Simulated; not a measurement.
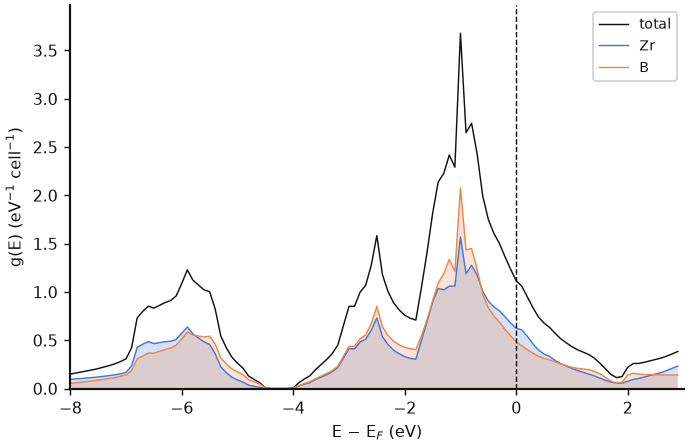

Density of states. Energies are counted from the Fermi level. The partial curves are projected on Löwdin-orthogonalised atomic shells.

Calculation on rocksalt ZrB, space group Fm-3m (No. 225), 2 atoms in the primitive cell; cubic a = 4.650 Å.

Method: revPBE with D3(BJ)-ATM dispersion, Zr d U = 8 eV, built-in PAW, spin-orbit coupling, no magnetisation, 10×10×10 k mesh in the self-consistent step, 420 eV cutoff, cold smearing of 0.1 eV.

Q: What is the density of states at the Fermi level?

A: It is a metal. The density of states at the Fermi level is about 1.1 per eV and cell (mean within 0.25 eV), or 0.57 per atom.

Q: Where is the tallest peak in the window, and which states make it?

A: The tallest peak in the window is at −1.0 eV; by projected weight it is B (55 %) and Zr (45 %).

The density of states comes from the program's own step for it, whose mesh and broadening can differ from those of the self-consistent step. The potentials were made for another functional. The cell is at 44 GPa in this functional.

Run time: a run of the calculation behind this (2 atoms in its input) took 15 s on one thread of Intel Xeon Platinum 8375C (Ice Lake). Launch command: `dft run input.yaml --threads 1 --pin off --max-ram 2560MiB --backend cpu --events-out ev --progress --plain --runs-dir out`. The host was shared with other jobs. The program was a development build.
